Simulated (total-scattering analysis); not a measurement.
# Isotope substitution in glassy 63SiO₂–13GeO₂–24Nd₂O₃ (mol %)

601 atoms of glassy 63SiO₂–13GeO₂–24Nd₂O₃ (mol %) at 300 K were simulated by classical molecular dynamics, Morse and Coulomb pair potential with partial charges (Pedone, Malavasi, Menziani, Cormack and Segre, J. Phys. Chem. B 110, 11780 (2006)). The density is 5.94 g/cm³, the mean pressure 25.0 GPa. All curves are averages over 8.0 ps. How it was made: 601 atoms placed at random at 4.16 g/cm³, melted at 3500 K for 8 ps, cooled at 200 K/ps. So fast a quench leaves no time for crystals. F(Q) was worked out twice from the same atoms, with all Ge as ⁷⁰Ge and as ⁷³Ge.

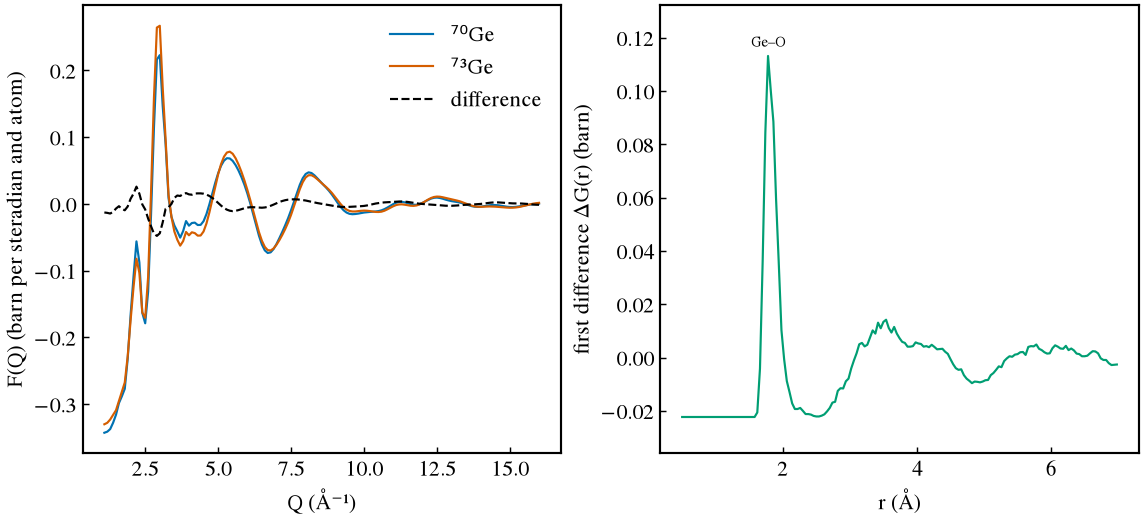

⁷⁰Ge scatters neutrons with a length of 10.00 fm, ⁷³Ge with 5.02 fm. All other atoms scatter as before, so in the difference of the two F(Q) every pair without Ge cancels. What is left weighs Ge–O with 64 %, Nd–Ge with 18 %, Si–Ge with 13 % and Ge–Ge with 5 %. The right panel shows the same difference by distance, taken straight from the pair functions: a peak at 1.79 Å for Ge–O.

Measured cost: 49 s on 1 thread of Arm Neoverse V2, shared host (LAMMPS, dynamics of 19610 steps in all, Nd82Si109Ge23O387, 601 atoms).
